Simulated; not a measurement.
**BP: a line through a two-coordinate scan**

Aim: follow the energy of BP (P6_3mc, No. 186; 4 atoms in the cell) along one coordinate, strain +e along z and -e/2 along x and y, with the other held at amplitude of mode 4 (210 cm⁻¹) = −0.214 Å.

Computed with an electronic-structure code (DFT PBEsol, scalar-relativistic, plane waves, PAW, unless a step's input says otherwise).

2 further runs of the same task are left out: 2 set aside as unsound or not needed.

## (1) The structure to begin with

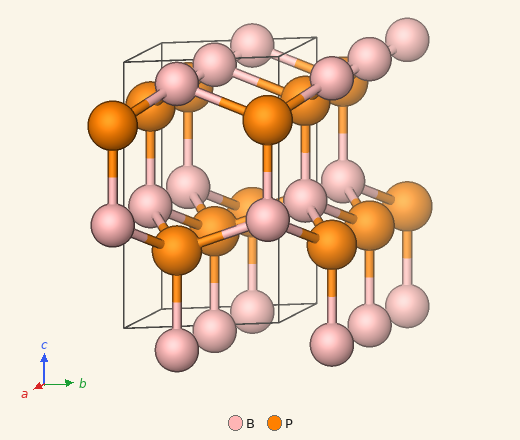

The starting structure, seen slightly off an axis (boron pink, phosphorus orange). 3×2×1 cells are drawn. Atoms on the faces are drawn again on the opposite ones.

As a file:

```
B P
1.0
     3.17895    0.00000    0.00000
    -1.58947    2.75305    0.00000
     0.00000    0.00000    5.27495
B P
2 2
Direct
  0.66667 0.33333 0.50047
  0.33333 0.66667 0.00047
  0.66667 0.33333 0.87453
  0.33333 0.66667 0.37453
```

It goes back to an entry of the Materials Project, which need not be the stable form.

This cell was relaxed beforehand with the same method: volume 11.54 Å³/atom, gap on the mesh 0.82 eV.

## (2) Plan of the line

The energy is mapped over a normal mode and a strain (zone-centre modes of the cell shown) (x along [1 0 0], y along [1 2 0], z along [0 0 1] of the conventional cell).

The axes are (1) amplitude of mode 4 (210 cm⁻¹), largest displacement in the unstrained cell: 5 values from −0.214 Å; (2) strain +e along z and -e/2 along x and y: 5 values from −7.0 %.

Nothing else is relaxed (the pattern is fixed in fractional coordinates). Energies count from the relaxed high-symmetry cell. Points are written as (first, second).

The modes come from a phonon run on the reference cell, made beforehand.

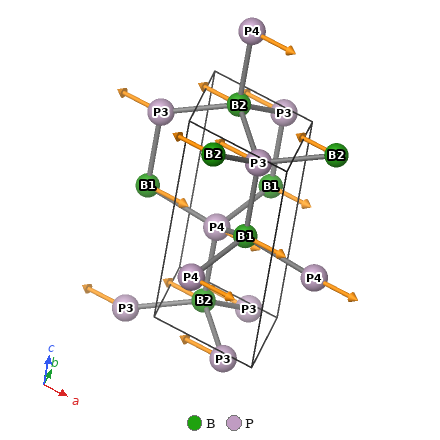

The reference structure; orange arrows give the pattern of the mode.

Displacement patterns for an amplitude of 1 (Å):

```
atom      x1     y1     z1
  B1   0.947  0.000  0.000
  B2  -0.947  0.000  0.000
  P3  -1.000  0.000  0.000
  P4   1.000  0.000  0.000
```

## (3) Point (−0.214 Å, −7.0 %)

input.yaml reads:

```yaml
crystal:
  lattice:
    - [3.2902097129, 0.0, 0.0]
    - [-1.6451048565, 2.8494051951, 0.0]
    - [0.0, 0.0, 4.9057049276]
  atoms:
    - { symbol: B, position: [0.6029112622, 0.3333333333, 0.5004724161] }
    - { symbol: B, position: [0.3970887378, 0.6666666667, 0.0004724161] }
    - { symbol: P, position: [0.7339845641, 0.3333333333, 0.8745275839] }
    - { symbol: P, position: [0.2660154359, 0.6666666667, 0.3745275839] }
basis:
  ecutwfc: 520.0
kpoints:
  mp_grid: { grid: [12, 12, 6] }
hamiltonian:
  xc: pbesol
scf:
  occupations: { method: gaussian, width: 0.05 }
output:
  forces: true
  stress: true
  eigenvalues: true
```

Launch:

```sh
$ dft run input.yaml --threads 1 --pin off --max-ram 2048MiB --backend cpu --events-out ev --progress --plain --runs-dir out
```

Output, cut to the lines that bear on the results:

```text
Warning: RAYON_NUM_THREADS=1 ignored (pool sized by the plan → 1); use --threads N
[...]
Pseudopotentials: kind: paw
Pseudopotential: B, paw, valence charge 3, recommended cutoff 420 eV (normal), B.paw
Pseudopotential: P, paw, valence charge 5, recommended cutoff 420 eV (normal), P.paw
Functional definition: PBEsol
[...]
Crystal: 4 atoms, lattice volume = 45.992 Å³
Basis set: ecut = 520 eV, 1207 PW (Γ), exchange–correlation on 50×50×80 points (8 copies of the dense FFT grid, shifted against one another)
Bands: 12, of which v1, the nominal top of the filled ones, is band 8 counted from 1 (7 counted from 0)
Symmetry: 2 space group operations
Space group: P21 (ITA 4), of the structure as read, at distance tolerance 3.6e-5 Å
k-points: 296 of 864 (time reversal used)
[...]
SCF iter   1: F=—  HF=-1786.381316 eV  |F-HF|=—  |Δ(HF+E_count)|=         —  Δρ=4.29e-3  dr2=9.34e-3  ethr=1.77e-3  ⟨swp⟩=6.2  Hψ=26454  notcnv=0
[...]
SCF iter   6: F=-1786.379171 eV  HF=-1786.379171 eV  |F-HF|=8.86e-10  |Δ(HF+E_count)|=   1.38e-9  Δρ=3.19e-6  dr2=3.27e-9  ethr=6.25e-10  ⟨swp⟩=5.4  Hψ=17739  notcnv=0
[...]
SCF converged after 6 iterations
Free energy (F): -1786.379171 eV
[...]
E sigma→0 (E₀):  -1786.379171 eV
Fermi energy:    9.956116 eV
[...]
--- Forces (eV/Å), atoms counted from 1 ---
  atom   1  B      0.21910116    -0.06846989    -0.77894988
  atom   2  B     -0.21910116     0.06846989    -0.77894988
  atom   3  P     -0.93982027    -0.11939445     0.77894760
  atom   4  P      0.93982027     0.11939445     0.77894760
[...]
--- Stress (GPa, compression-positive) ---
      -15.852524       0.707341       0.000000
        0.707339     -13.360645      -0.000000
        0.000000      -0.000000      32.860067
  P = ⅓ Tr σ = 1.2156 GPa (12.156 kbar)
--- Band table (eV; the first three rows and the last of 296) ---
  k-point 0: bands = ["-6.2162", "-1.9026", "0.3012", "6.8742", "7.1662", "8.8706", "9.6302", "9.6332", "11.5087", "12.1159", "12.6595", "14.4712"]
[...]
```

Run time: 14 s. Hardware: 1 thread of Intel Xeon Platinum 8488C (Sapphire Rapids), shared host; peak memory 0.59 GiB.

That is 0.77 eV from the zero.

## (4) Point (−0.214 Å, −3.5 %)

input.yaml: that of step 3 with these lines changed.

```diff
@@ -2,5 +2,5 @@
   lattice:
-    - [3.2902097129, 0.0, 0.0]
-    - [-1.6451048565, 2.8494051951, 0.0]
-    - [0.0, 0.0, 4.9057049276]
+    - [3.2345781477, 0.0, 0.0]
+    - [-1.6172890739, 2.8012268464, 0.0]
+    - [0.0, 0.0, 5.0903282314]
   atoms:
@@ -22 +22,5 @@
   eigenvalues: true
+  write_density: true
+  write_potential: true
+  elf: true
+  volumetric_format: npy
```

Launch:

```sh
$ dft run input.yaml --threads 1 --pin off --max-ram 2048MiB --backend cpu --events-out ev --progress --plain --runs-dir out
```

Output, cut to the lines that bear on the results:

```text
Warning: RAYON_NUM_THREADS=1 ignored (pool sized by the plan → 1); use --threads N
[...]
Pseudopotentials: kind: paw
Pseudopotential: B, paw, valence charge 3, recommended cutoff 420 eV (normal), B.paw
Pseudopotential: P, paw, valence charge 5, recommended cutoff 420 eV (normal), P.paw
Functional definition: PBEsol
[...]
Crystal: 4 atoms, lattice volume = 46.122 Å³
Basis set: ecut = 520 eV, 1231 PW (Γ), exchange–correlation on 50×50×80 points (8 copies of the dense FFT grid, shifted against one another)
Bands: 12, of which v1, the nominal top of the filled ones, is band 8 counted from 1 (7 counted from 0)
Symmetry: 2 space group operations
Space group: P21 (ITA 4), of the structure as read, at distance tolerance 3.6e-5 Å
k-points: 296 of 864 (time reversal used)
[...]
SCF iter   1: F=—  HF=-1786.735951 eV  |F-HF|=—  |Δ(HF+E_count)|=         —  Δρ=4.49e-3  dr2=1.07e-2  ethr=1.77e-3  ⟨swp⟩=6.2  Hψ=26425  notcnv=0
[...]
SCF iter   6: F=-1786.733128 eV  HF=-1786.733128 eV  |F-HF|=1.40e-9  |Δ(HF+E_count)|=   1.59e-8  Δρ=3.33e-6  dr2=3.73e-9  ethr=6.25e-10  ⟨swp⟩=9.6  Hψ=25996  notcnv=0
[...]
SCF converged after 6 iterations
Free energy (F): -1786.733128 eV
[...]
E sigma→0 (E₀):  -1786.733128 eV
Fermi energy:    9.994582 eV
[...]
--- Forces (eV/Å), atoms counted from 1 ---
  atom   1  B      0.36096124    -0.05043302    -0.18886881
  atom   2  B     -0.36096124     0.05043302    -0.18886881
  atom   3  P     -1.06173220    -0.08356252     0.18886969
  atom   4  P      1.06173220     0.08356252     0.18886969
[...]
--- Stress (GPa, compression-positive) ---
       -9.340966       0.642230       0.000000
        0.642229      -6.616403       0.000000
        0.000000       0.000000      13.340187
  P = ⅓ Tr σ = -0.8724 GPa (-8.724 kbar)
--- Band table (eV; the first three rows and the last of 296) ---
  k-point 0: bands = ["-6.2053", "-2.4319", "0.2830", "7.2315", "7.4866", "8.9929", "9.5835", "9.6296", "11.9642", "12.4484", "13.0459", "13.7424"]
[...]
```

Wall time 19 s (1 thread of Intel Xeon Platinum 8488C (Sapphire Rapids), shared host); peak memory 0.59 GiB.

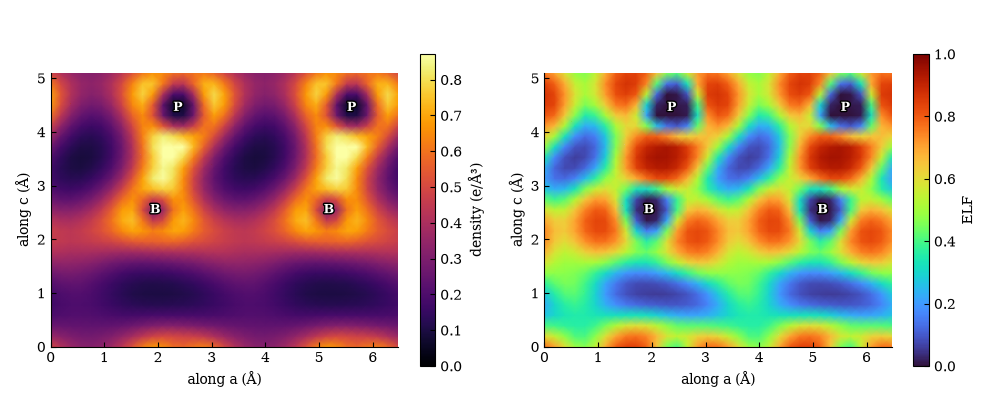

Density (left) and ELF (right) in a lattice plane of the grid's cell (edges 3.23 and 5.09 Å, at 0.333 of the third edge), which holds B and P. Only atoms in the plane are labelled. Both are smooth fields of the valence electrons: close to the nuclei they are not physical.

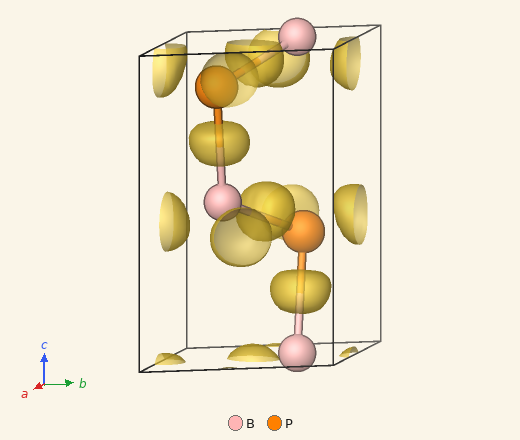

Surface of ELF = 0.85, drawn in one cell.

The highest ELF values outside the cores: 0.95 on the P–B line, 0.9 Å from P.

Energy on the map's scale: 0.41 eV.

## (5) The run at (−0.214 Å, 0.0 %)

input.yaml: that of step 4 with these lines changed.

```diff
@@ -2,5 +2,5 @@
   lattice:
-    - [3.2345781477, 0.0, 0.0]
-    - [-1.6172890739, 2.8012268464, 0.0]
-    - [0.0, 0.0, 5.0903282314]
+    - [3.1789465825, 0.0, 0.0]
+    - [-1.5894732913, 2.7530484977, 0.0]
+    - [0.0, 0.0, 5.2749515351]
   atoms:
@@ -22,5 +22 @@
   eigenvalues: true
-  write_density: true
-  write_potential: true
-  elf: true
-  volumetric_format: npy
```

Launch:

```sh
$ dft run input.yaml --threads 1 --pin off --max-ram 2048MiB --backend cpu --events-out ev --progress --plain --runs-dir out
```

Output, cut to the lines that bear on the results:

```text
Warning: RAYON_NUM_THREADS=1 ignored (pool sized by the plan → 1); use --threads N
[...]
Pseudopotentials: kind: paw
Pseudopotential: B, paw, valence charge 3, recommended cutoff 420 eV (normal), B.paw
Pseudopotential: P, paw, valence charge 5, recommended cutoff 420 eV (normal), P.paw
Functional definition: PBEsol
[...]
Crystal: 4 atoms, lattice volume = 46.165 Å³
Basis set: ecut = 520 eV, 1249 PW (Γ), exchange–correlation on 48×48×80 points (8 copies of the dense FFT grid, shifted against one another)
Bands: 12, of which v1, the nominal top of the filled ones, is band 8 counted from 1 (7 counted from 0)
Symmetry: 2 space group operations
Space group: P21 (ITA 4), of the structure as read, at distance tolerance 3.6e-5 Å
k-points: 296 of 864 (time reversal used)
[...]
SCF iter   1: F=—  HF=-1786.831912 eV  |F-HF|=—  |Δ(HF+E_count)|=         —  Δρ=4.57e-3  dr2=1.11e-2  ethr=1.77e-3  ⟨swp⟩=6.1  Hψ=26345  notcnv=0
[...]
SCF iter   6: F=-1786.829018 eV  HF=-1786.829018 eV  |F-HF|=1.92e-9  |Δ(HF+E_count)|=   3.09e-8  Δρ=3.60e-6  dr2=4.49e-9  ethr=6.25e-10  ⟨swp⟩=5.8  Hψ=17837  notcnv=0
[...]
SCF converged after 6 iterations
Free energy (F): -1786.829018 eV
[...]
E sigma→0 (E₀):  -1786.829018 eV
Fermi energy:    9.938407 eV
[...]
--- Forces (eV/Å), atoms counted from 1 ---
  atom   1  B      0.42889609    -0.03954644     0.18595035
  atom   2  B     -0.42889609     0.03954644     0.18595035
  atom   3  P     -1.11684727    -0.05919423    -0.18594374
  atom   4  P      1.11684727     0.05919423    -0.18594374
[...]
--- Stress (GPa, compression-positive) ---
       -1.870914       0.672912       0.000000
        0.672911       0.858314       0.000000
        0.000000       0.000000      -2.540746
  P = ⅓ Tr σ = -1.1844 GPa (-11.844 kbar)
--- Band table (eV; the first three rows and the last of 296) ---
  k-point 0: bands = ["-6.2059", "-2.9241", "0.2902", "7.5979", "7.8205", "9.1137", "9.5341", "9.5883", "12.4016", "12.7727", "12.8189", "13.5848"]
[...]
```

Wall time 14 s (1 thread of Intel Xeon Platinum 8488C (Sapphire Rapids), shared host); peak memory 0.6 GiB.

On the map this point reads 0.32 eV.

## (6) Point (−0.214 Å, 3.5 %)

input.yaml: that of step 5 with these lines changed.

```diff
@@ -2,5 +2,5 @@
   lattice:
-    - [3.1789465825, 0.0, 0.0]
-    - [-1.5894732913, 2.7530484977, 0.0]
-    - [0.0, 0.0, 5.2749515351]
+    - [3.1233150173, 0.0, 0.0]
+    - [-1.5616575087, 2.704870149, 0.0]
+    - [0.0, 0.0, 5.4595748388]
   atoms:
```

Launch:

```sh
$ dft run input.yaml --threads 1 --pin off --max-ram 2048MiB --backend cpu --events-out ev --progress --plain --runs-dir out
```

Output, cut to the lines that bear on the results:

```text
Warning: RAYON_NUM_THREADS=1 ignored (pool sized by the plan → 1); use --threads N
[...]
Pseudopotentials: kind: paw
Pseudopotential: B, paw, valence charge 3, recommended cutoff 420 eV (normal), B.paw
Pseudopotential: P, paw, valence charge 5, recommended cutoff 420 eV (normal), P.paw
Functional definition: PBEsol
[...]
Crystal: 4 atoms, lattice volume = 46.123 Å³
Basis set: ecut = 520 eV, 1275 PW (Γ), exchange–correlation on 48×48×90 points (8 copies of the dense FFT grid, shifted against one another)
Bands: 12, of which v1, the nominal top of the filled ones, is band 8 counted from 1 (7 counted from 0)
Symmetry: 2 space group operations
Space group: P21 (ITA 4), of the structure as read, at distance tolerance 3.6e-5 Å
k-points: 296 of 864 (time reversal used)
[...]
SCF iter   1: F=—  HF=-1786.705158 eV  |F-HF|=—  |Δ(HF+E_count)|=         —  Δρ=4.54e-3  dr2=1.07e-2  ethr=1.77e-3  ⟨swp⟩=6.2  Hψ=26287  notcnv=0
[...]
SCF iter   6: F=-1786.702663 eV  HF=-1786.702663 eV  |F-HF|=1.28e-9  |Δ(HF+E_count)|=   2.14e-8  Δρ=3.40e-6  dr2=3.64e-9  ethr=6.25e-10  ⟨swp⟩=5.8  Hψ=17868  notcnv=0
[...]
SCF converged after 6 iterations
Free energy (F): -1786.702663 eV
[...]
E sigma→0 (E₀):  -1786.702663 eV
Fermi energy:    9.949655 eV
[...]
--- Forces (eV/Å), atoms counted from 1 ---
  atom   1  B      0.44505644    -0.03322796     0.39441302
  atom   2  B     -0.44505644     0.03322796     0.39441302
  atom   3  P     -1.12747006    -0.04332015    -0.39439989
  atom   4  P      1.12747006     0.04332015    -0.39439989
[...]
--- Stress (GPa, compression-positive) ---
        6.417626       0.776616       0.000000
        0.776615       9.015955       0.000000
        0.000000       0.000000     -15.252272
  P = ⅓ Tr σ = 0.0604 GPa (0.604 kbar)
--- Band table (eV; the first three rows and the last of 296) ---
  k-point 0: bands = ["-6.2184", "-3.3778", "0.3122", "7.9773", "8.1715", "9.2571", "9.3532", "9.6522", "11.7613", "12.8373", "13.2113", "14.2385"]
[...]
```

It took 18 s on 1 thread of Intel Xeon Platinum 8488C (Sapphire Rapids), shared host; peak memory 0.59 GiB.

On the map this point reads 0.44 eV.

## (7) A further run, with the input changed

input.yaml: that of step 6 with these lines changed.

```diff
@@ -16,7 +16,12 @@
   xc: pbesol
+  pseudopotentials: { kind: nc }
 scf:
   occupations: { method: gaussian, width: 0.05 }
+  max_iter: 75
 output:
   forces: true
+  eigenvalues: true
   stress: true
-  eigenvalues: true
+magnetization:
+  spin_polarized: true
+  spin_orbit: true
```

Launch:

```sh
$ dft run input.yaml --threads 1 --pin off --max-ram 2048MiB --backend cpu --events-out ev --progress --plain --runs-dir out
```

Output:

```text
Error: 2 input errors — fix all and re-run
  1. inconsistent input (magnetization.spin_orbit, magnetization.noncollinear): true requires noncollinear: true — spin–orbit coupling acts on 2-spinor wavefunctions; set both flags
  2. inconsistent input (magnetization.spin_orbit, hamiltonian.pseudopotentials.kind): true requires a fully-relativistic hamiltonian.pseudopotentials.kind (nc_fr or paw_fr), or kind: all_electron without datasets and paw, which then solves Dirac's equation on LAPW. paw_fr resolves this project's PAW files (source: dft) by j as it reads them
```

Wall time 0.02 s (1 thread of Intel Xeon Platinum 8488C (Sapphire Rapids), shared host); peak memory 0.06 GiB.

## (8) What went wrong

The program refused the input before any cycle. It says: «2 input errors — fix all and re-run 1. inconsistent input (magnetization.spin_orbit, magnetization.noncollinear): true requires noncollinear: true — spin–orbit coupling acts on 2-spinor wavefunctions; set both flags»

Look at the input: magnetization.spin_orbit is true. The potentials chosen hold no spin-orbit term, or the run isn't non-collinear.

The cure: delete magnetization.spin_orbit (the default then holds).

## (9) Grid point (−0.214 Å, 7.0 %)

input.yaml: that of step 6 with these lines changed.

```diff
@@ -2,5 +2,5 @@
   lattice:
-    - [3.1233150173, 0.0, 0.0]
-    - [-1.5616575087, 2.704870149, 0.0]
-    - [0.0, 0.0, 5.4595748388]
+    - [3.0676834521, 0.0, 0.0]
+    - [-1.5338417261, 2.6566918003, 0.0]
+    - [0.0, 0.0, 5.6441981426]
   atoms:
```

Launch:

```sh
$ dft run input.yaml --threads 1 --pin off --max-ram 2048MiB --backend cpu --events-out ev --progress --plain --runs-dir out
```

Output, cut to the lines that bear on the results:

```text
Warning: RAYON_NUM_THREADS=1 ignored (pool sized by the plan → 1); use --threads N
[...]
Pseudopotentials: kind: paw
Pseudopotential: B, paw, valence charge 3, recommended cutoff 420 eV (normal), B.paw
Pseudopotential: P, paw, valence charge 5, recommended cutoff 420 eV (normal), P.paw
Functional definition: PBEsol
[...]
Crystal: 4 atoms, lattice volume = 46.000 Å³
Basis set: ecut = 520 eV, 1221 PW (Γ), exchange–correlation on 48×48×90 points (8 copies of the dense FFT grid, shifted against one another)
Bands: 12, of which v1, the nominal top of the filled ones, is band 8 counted from 1 (7 counted from 0)
Symmetry: 2 space group operations
Space group: P21 (ITA 4), of the structure as read, at distance tolerance 3.6e-5 Å
k-points: 296 of 864 (time reversal used)
[...]
SCF iter   1: F=—  HF=-1786.383619 eV  |F-HF|=—  |Δ(HF+E_count)|=         —  Δρ=4.51e-3  dr2=1.02e-2  ethr=1.77e-3  ⟨swp⟩=6.2  Hψ=26282  notcnv=0
[...]
SCF iter   6: F=-1786.381605 eV  HF=-1786.381605 eV  |F-HF|=4.01e-10  |Δ(HF+E_count)|=   1.68e-8  Δρ=1.71e-6  dr2=1.07e-9  ethr=1.80e-10  ⟨swp⟩=3.1  Hψ=17893  notcnv=0
[...]
SCF converged after 6 iterations
Free energy (F): -1786.381605 eV
[...]
E sigma→0 (E₀):  -1786.381605 eV
Fermi energy:    10.005667 eV
[...]
--- Forces (eV/Å), atoms counted from 1 ---
  atom   1  B      0.42636579    -0.02981906     0.47852725
  atom   2  B     -0.42636579     0.02981906     0.47852725
  atom   3  P     -1.10882332    -0.03359683    -0.47851338
  atom   4  P      1.10882332     0.03359683    -0.47851338
[...]
--- Stress (GPa, compression-positive) ---
       15.477622       0.934518       0.000000
        0.934517      17.867418       0.000000
        0.000000       0.000000     -25.295142
  P = ⅓ Tr σ = 2.6833 GPa (26.833 kbar)
--- Band table (eV; the first three rows and the last of 296) ---
  k-point 0: bands = ["-6.2427", "-3.7945", "0.3433", "8.3733", "8.5414", "9.1074", "9.4385", "9.7782", "10.7939", "13.2884", "13.6287", "14.9610"]
[...]
```

Run time: 14 s. Hardware: 1 thread of Intel Xeon Platinum 8488C (Sapphire Rapids), shared host; peak memory 0.59 GiB.

That is 0.76 eV from the zero.

## (10) What came out

```
strain +e along z and -e/2 along x and y (%)  step  energy (eV)  slope (eV per %)  pressure (GPa)  band gap on the k-mesh (eV)  largest force on an atom (eV/Å)
                                        −7.0     3         0.77             −0.14            1.22                         0.61                            1.226
                                        −3.5     4         0.41             −0.06           −0.87                         0.73                            1.082
                                         0.0     5         0.32              0.01           −1.18                         0.70                            1.134
                                         3.5     6         0.44              0.07            0.06                         0.60                            1.195
                                         7.0     9         0.76              0.12            2.68                         0.46                            1.208
```

Energies count from the relaxed high-symmetry cell. Slopes come from the forces (and the stress, where the cell changes), not from differences of energies.

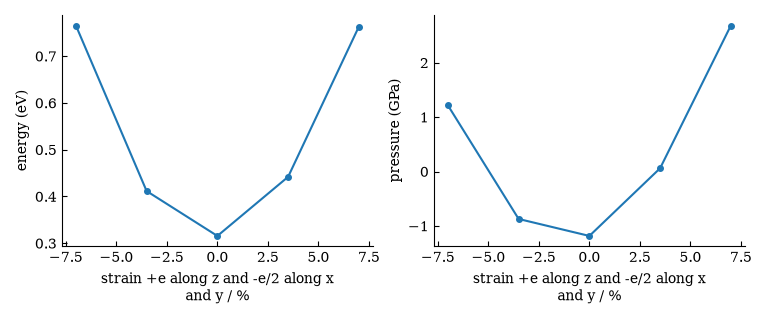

Energy and pressure along the line.

```
                                                                                             run  outcome
step 7, run with pseudopotentials.kind nc, spin_polarized true, spin_orbit true (against step 6)  refused
```

What this shows: The lowest point of the line is at 0.0 %, 0.32 eV from the zero. Energies and slopes round the minimum, fitted together, put the minimum at −0.31 %, with a curvature of about 0.018 eV per %². The highest point computed, at −7.0 %, lies 0.45 eV above the lowest. This is one cut through a surface in two coordinates; the map's lowest point lies off it.

These are semilocal Kohn-Sham gaps, which aren't the measured quantity. Such gaps usually fall short of the measured ones.
